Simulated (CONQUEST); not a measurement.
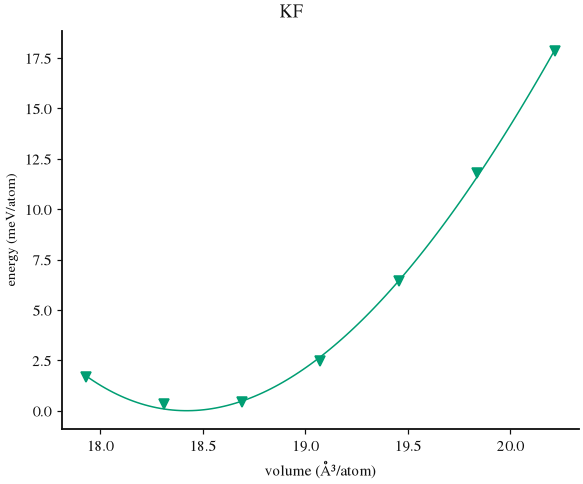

The picture above shows the energy against volume for KF, space group Fm-3m (No. 225).

Cell as given: a = 3.779 Å, b = 3.779 Å, c = 5.344 Å, α = 90.00°, β = 90.00°, γ = 90.00°; 4 atoms.

Calculation (CONQUEST 1.3): DFT in numerical atomic orbitals with pseudopotentials, no spin polarisation; energies at scaled volumes of the given cell, shape and fractions fixed, counted from the fit's minimum, third-order Birch-Murnaghan fit. Level: PBEsol.

- k mesh: 7×7×5
- occupations: Fermi–Dirac
- smearing width: 0.05 eV
- potentials: PseudoDojo NC PBEsol
- program settings: basis DZP, grid points 40,40,60

This calculation gives: equilibrium volume 18.42 Å³/atom and bulk modulus 40.0 GPa.

Now K is replaced by Na on all its sites, which gives NaF in the same structure. The second calculation uses k mesh 8×8×6. Predict the effect.

The equilibrium volume falls from 18.42 to 12.31 Å³/atom (−33 %) and the bulk modulus rises from 40.0 to 53.4 GPa (+34 %).

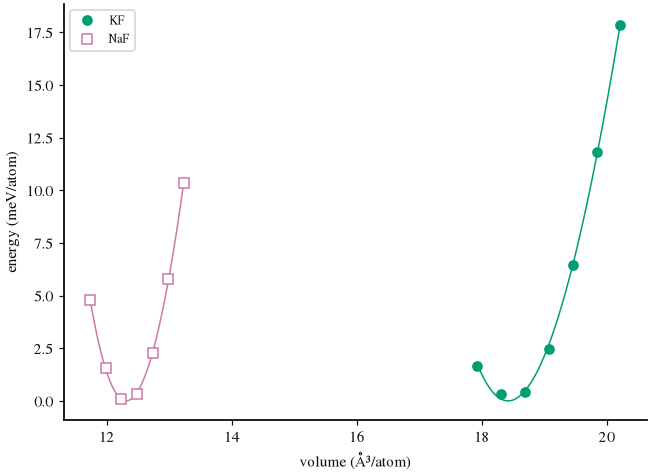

The two results together.

V0 and the bulk modulus come from third-order Birch–Murnaghan fits.

Time and hardware: of two timed runs behind this (PBEsol equation of state), the shorter took 17 min of wall time and the longer 28 min, on one thread of AMD EPYC 7R43 (Zen 3) or Intel Xeon 6975P-C (Granite Rapids). The hosts were shared with other jobs, which can slow a run.
